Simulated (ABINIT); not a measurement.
**Run report: ScAs, positron calculation (part 1 of 2)**

The run: positron calculation of ScAs (2 atoms in the cell). Method and program: Kohn-Sham DFT of a periodic cell, PBE, JTH PAW PBE v2.0, no spin polarisation (ABINIT 10.8.3).

The structure derives from an entry of the Crystallography Open Database.

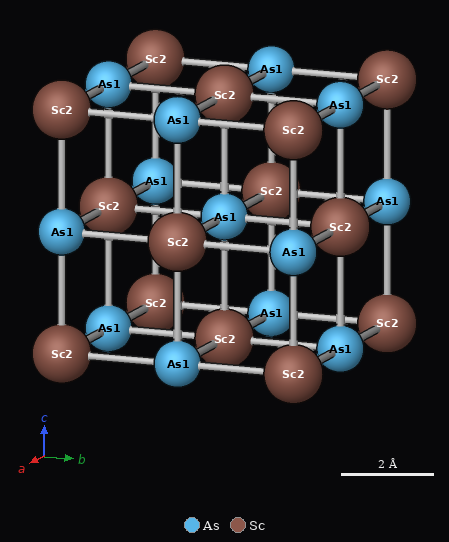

Figure 1. The structure (ball-and-stick view of the cell 4 times as large as that of the calculation, set on its symmetry axes, seen slightly off an axis; atoms are numbered from 1 in the order of the input). Near neighbours in the crystal (not all of them lie inside the picture): As has 6 Sc at 2.73 Å; Sc has 6 As at 2.73 Å.

The input:
```
# Datasets
ndtset 2

# Pseudopotentials
pp_dirpath "./"
pseudos "As.GGA_PBE-JTH.xml, Sc.GGA_PBE-JTH.xml"

# Structure
acell 3*1.0 Angstrom
rprim
     0.0000000000     2.7320000000     2.7320000000
     2.7320000000     0.0000000000     2.7320000000
     2.7320000000     2.7320000000     0.0000000000
ntypat 2
znucl 33 21
natom 2
typat 1 2
xred
            1/2            1/2            1/2
            0.0            0.0            0.0

# Plane-wave basis
ecut 353.748021 eV
pawecutdg 26.0

# Exchange and correlation
ixc 11

# SCF cycle
nstep 80

# Output
iomode 3
prteig 0
prtebands 0
prtwf 0

# Dataset 1: electrons
kptopt1 1
ngkpt1 6 6 6
nshiftk1 1
shiftk1 0.0 0.0 0.0
nband1 17
occopt1 3
tsmear1 0.05 eV
tolvrs1 1.0e-10
prtden1 1

# Dataset 2: positron in the electrons' density
positron2 1
ixcpositron2 31
getden2 1
kptopt2 0
nkpt2 1
kpt2 0.0 0.0 0.0
nband2 1
occopt2 2
occ2 1.0
posocc2 1.0
toldfe2 1.0e-9
optforces2 0
optstress2 0
prtden2 0
```

Run as:
```bash
abinit run.abi > log 2>&1
```

Log:
```
.Version 10.8.3 of ABINIT
 DATASET    1 : space group Fm -3 m (#225); Bravais cF (face-center cubic)
================================================================================
 Values of the parameters that define the memory need for DATASET  1.
     intxc =       0    ionmov =       0      iscf =      17    lmnmax =      18
     lnmax =       6     mgfft =      24  mpssoang =       3    mqgrid =    3001
     natom =       2  nloc_mem =       2    nspden =       1   nspinor =       1
    nsppol =       1      nsym =      48    n1xccc =       1    ntypat =       2
    occopt =       3   xclevel =       2
       mpw =         624          nfft =       13824          nkpt =          16
 PAW method is used; the additional fine FFT grid is defined by:
   mgfftf=        36    nfftf =     46656
================================================================================
================================================================================

 DATASET    2 : space group Fm -3 m (#225); Bravais cF (face-center cubic)
================================================================================
 Values of the parameters that define the memory need for DATASET  2.
     intxc =       0    ionmov =       0      iscf =      17    lmnmax =      18
     lnmax =       6     mgfft =      24  mpssoang =       3    mqgrid =    3001
     natom =       2  nloc_mem =       2    nspden =       1   nspinor =       1
    nsppol =       1      nsym =      48    n1xccc =       1    ntypat =       2
    occopt =       2   xclevel =       2
       mpw =         305          nfft =       13824          nkpt =           1
 PAW method is used; the additional fine FFT grid is defined by:
   mgfftf=        36    nfftf =     46656
================================================================================
================================================================================

--------------------------------------------------------------------------------
------------- Echo of variables that govern the present computation ------------
--------------------------------------------------------------------------------
 -outvars: echo values of preprocessed input variables --------
            acell      1.8897261259E+00  1.8897261259E+00  1.8897261259E+00 Bohr
              amu      7.49215900E+01  4.49559100E+01
             ecut      1.30000000E+01 Hartree
           getden1          0
           getden2          1
              ixc          11
      ixcpositron1          1
      ixcpositron2         31
           jdtset        1    2
           kptopt1          1
           kptopt2          0
         kptrlatt        6    0    0      0    6    0      0    0    6
          kptrlen1     4.38072318E+01
          kptrlen2     3.00000000E+01
            natom           2
            nband1         17
            nband2          1
           ndtset           2
            ngfft          24      24      24
          ngfftdg          36      36      36
             nkpt1         16
             nkpt2          1
            nstep          80
             nsym          48
           ntypat           2
           occopt1          3
           occopt2          2
        optforces1          2
        optforces2          0
        optstress1          1
        optstress2          0
        pawecutdg      2.60000000E+01 Hartree
         positron1          0
         positron2          1
           prtden1          1
           prtden2          0
        prtebands           0
           prteig           0
            prtwf           0
            rprim      0.0000000000E+00  2.7320000000E+00  2.7320000000E+00
                       2.7320000000E+00  0.0000000000E+00  2.7320000000E+00
                       2.7320000000E+00  2.7320000000E+00  0.0000000000E+00
           shiftk1     0.00000000E+00  0.00000000E+00  0.00000000E+00
           shiftk2     5.00000000E-01  5.00000000E-01  5.00000000E-01
          spgroup         225
           toldfe1     0.00000000E+00 Hartree
           toldfe2     1.00000000E-09 Hartree
           tolvrs1     1.00000000E-10
           tolvrs2     0.00000000E+00
           tsmear1     1.83746611E-03 Hartree
           tsmear2     1.00000000E-02 Hartree
            typat      1  2
           useylm           1
           xangst      2.7320000000E+00  2.7320000000E+00  2.7320000000E+00
                       0.0000000000E+00  0.0000000000E+00  0.0000000000E+00
            xcart      5.1627317760E+00  5.1627317760E+00  5.1627317760E+00
                       0.0000000000E+00  0.0000000000E+00  0.0000000000E+00
             xred      5.0000000000E-01  5.0000000000E-01  5.0000000000E-01
                       0.0000000000E+00  0.0000000000E+00  0.0000000000E+00
            znucl       33.00000   21.00000

================================================================================

 chkinp: Checking input parameters for consistency, jdtset=   1.

 chkinp: Checking input parameters for consistency, jdtset=   2.

================================================================================
== DATASET  1 ==================================================================

--- !DatasetInfo
iteration_state: {dtset: 1, }
dimensions: {natom: 2, nkpt: 16, mband: 17, nsppol: 1, nspinor: 1, nspden: 1, mpw: 624, }
cutoff_energies: {ecut:  13.0, pawecutdg:  26.0, }
electrons: {nelect:   2.60000000E+01, charge:   0.00000000E+00, occopt:   3.00000000E+00, tsmear:   1.83746611E-03, }
meta: {optdriver: 0, ionmov: 0, optcell: 0, iscf: 17, paral_kgb: 0, }
...

 Exchange-correlation functional for the present dataset will be:
  GGA: Perdew-Burke-Ernzerhof functional - ixc=11
  J.P.Perdew, K.Burke, M.Ernzerhof, PRL 77, 3865 (1996)

 Real(R)+Recip(G) space primitive vectors, cartesian coordinates (Bohr,Bohr^-1):
 R(1)=  0.0000000  5.1627318  5.1627318  G(1)= -0.0968480  0.0968480  0.0968480
 R(2)=  5.1627318  0.0000000  5.1627318  G(2)=  0.0968480 -0.0968480  0.0968480
 R(3)=  5.1627318  5.1627318  0.0000000  G(3)=  0.0968480  0.0968480 -0.0968480
 Unit cell volume ucvol=  2.7521283E+02 bohr^3
 Angles (23,13,12)=  6.00000000E+01  6.00000000E+01  6.00000000E+01 degrees

 Coarse grid specifications (used for wave-functions):

 getcut: wavevector=  0.0000  0.0000  0.0000  ngfft=  24  24  24
         ecut(hartree)=     13.000   => boxcut(ratio)=   2.02526

 Fine grid specifications (used for densities):

 getcut: wavevector=  0.0000  0.0000  0.0000  ngfft=  36  36  36
         ecut(hartree)=     26.000   => boxcut(ratio)=   2.14811

--- Pseudopotential description ------------------------------------------------
- pspini: atom type   1  psp file is ./As.GGA_PBE-JTH.xml
 Pseudopotential format is: paw10
 basis_size (lnmax)=  6 (lmn_size= 18), orbitals=   0   0   1   1   2   2
 Spheres core radius: rc_sph= 2.10391912
 Shapefunction is BESSEL type: shapef(r,l)=aa(1,l)*jl(q(1,l)*r)+aa(2,l)*jl(q(2,l)*r)
 Radius for shape functions =  1.70360438
 Compensation charge density is not taken into account in XC energy/potential

- pspini: atom type   2  psp file is ./Sc.GGA_PBE-JTH.xml
 Pseudopotential format is: paw10
 basis_size (lnmax)=  6 (lmn_size= 18), orbitals=   0   0   1   1   2   2
 Spheres core radius: rc_sph= 2.41050872
 Shapefunction is BESSEL type: shapef(r,l)=aa(1,l)*jl(q(1,l)*r)+aa(2,l)*jl(q(2,l)*r)
 Radius for shape functions =  2.10063212
 Compensation charge density is not taken into account in XC energy/potential

   1.01713360E+03                                ecore*ucvol(ha*bohr**3)
--------------------------------------------------------------------------------

================================================================================

--- !BeginCycle
iteration_state: {dtset: 1, }
solver: {iscf: 17, nstep: 80, nline: 4, wfoptalg: 10, }
tolerances: {tolvrs: 1.00E-10, }
...

     iter   Etot(hartree)      deltaE(h)  residm     nres2
 ETOT  1  -160.26482740253    -1.603E+02 2.246E+00 1.764E+00
 ETOT  2  -161.01364157029    -7.488E-01 8.083E-02 2.510E+00
 ETOT  3  -160.99682694679     1.681E-02 2.650E-02 5.253E-01
 ETOT  4  -160.99621653801     6.104E-04 3.981E-03 1.971E-01
 ETOT  5  -160.99513590701     1.081E-03 8.011E-04 1.581E-02
 ETOT  6  -160.99521620168    -8.029E-05 1.311E-03 7.203E-04
 ETOT  7  -160.99522105154    -4.850E-06 2.406E-04 1.676E-04
 ETOT  8  -160.99522082443     2.271E-07 1.994E-04 1.161E-05
 ETOT  9  -160.99522086343    -3.901E-08 6.042E-05 2.978E-06
 ETOT 10  -160.99522085588     7.550E-09 1.225E-04 3.121E-08
 ETOT 11  -160.99522085956    -3.676E-09 4.217E-05 9.340E-09
 ETOT 12  -160.99522086054    -9.791E-10 4.041E-05 4.106E-10
 ETOT 13  -160.99522086067    -1.259E-10 4.028E-05 2.920E-10
 ETOT 14  -160.99522086073    -6.398E-11 1.996E-05 3.511E-11

 At SCF step   14       nres2   =  3.51E-11 < tolvrs=  1.00E-10 =>converged.

 Cartesian components of stress tensor (hartree/bohr^3)
  sigma(1 1)= -3.15840255E-05  sigma(3 2)=  0.00000000E+00
  sigma(2 2)= -3.15840255E-05  sigma(3 1)=  0.00000000E+00
  sigma(3 3)= -3.15840255E-05  sigma(2 1)=  0.00000000E+00

--- !ResultsGS
iteration_state: {dtset: 1, }
comment   : Summary of ground state results
lattice_vectors:
- [  0.0000000,   5.1627318,   5.1627318, ]
- [  5.1627318,   0.0000000,   5.1627318, ]
- [  5.1627318,   5.1627318,   0.0000000, ]
lattice_lengths: [   7.30121,    7.30121,    7.30121, ]
lattice_angles: [ 60.000,  60.000,  60.000, ] # degrees, (23, 13, 12)
lattice_volume:   2.7521283E+02
convergence: {deltae: -6.398E-11, res2:  3.511E-11, residm:  1.996E-05, diffor: null, }
etotal    :  -1.60995221E+02
entropy   :   0.00000000E+00
fermie    :   2.54495589E-01
cartesian_stress_tensor: # hartree/bohr^3
- [ -3.15840255E-05,   0.00000000E+00,   0.00000000E+00, ]
- [  0.00000000E+00,  -3.15840255E-05,   0.00000000E+00, ]
- [  0.00000000E+00,   0.00000000E+00,  -3.15840255E-05, ]
pressure_GPa:   9.2923E-01
xred      :
- [  5.0000E-01,   5.0000E-01,   5.0000E-01, As]
- [  0.0000E+00,   0.0000E+00,   0.0000E+00, Sc]
cartesian_forces: # hartree/bohr
- [ -0.00000000E+00,  -0.00000000E+00,  -0.00000000E+00, ]
- [ -0.00000000E+00,  -0.00000000E+00,  -0.00000000E+00, ]
force_length_stats: {min:   0.00000000E+00, max:   0.00000000E+00, mean:   0.00000000E+00, }
...

 Integrated electronic density in atomic spheres:
 ------------------------------------------------
 Atom  Sphere_radius  Integrated_density
    1        2.10392         12.75879369
    2        2.41051          9.14570876

================================================================================

 ----iterations are completed or convergence reached----

 Mean square residual over all n,k,spin=   13.918E-08; max=  19.961E-06
 reduced coordinates (array xred) for    2 atoms
       0.500000000000      0.500000000000      0.500000000000
       0.000000000000      0.000000000000      0.000000000000
 rms dE/dt=  0.0000E+00; max dE/dt=  0.0000E+00; dE/dt below (all hartree)
    1       0.000000000000      0.000000000000      0.000000000000
    2       0.000000000000      0.000000000000      0.000000000000

 cartesian coordinates (angstrom) at end:
    1      2.73200000000000     2.73200000000000     2.73200000000000
    2      0.00000000000000     0.00000000000000     0.00000000000000

 cartesian forces (hartree/bohr) at end:
    1     -0.00000000000000    -0.00000000000000    -0.00000000000000
    2     -0.00000000000000    -0.00000000000000    -0.00000000000000
 frms,max,avg= 0.0000000E+00 0.0000000E+00   0.000E+00  0.000E+00  0.000E+00 h/b
```

Run time: the ABINIT run behind this (2 atoms in its input) took 8 s (wall time) on one thread of Arm Neoverse V2. The host was shared with other jobs, which can slow a run.
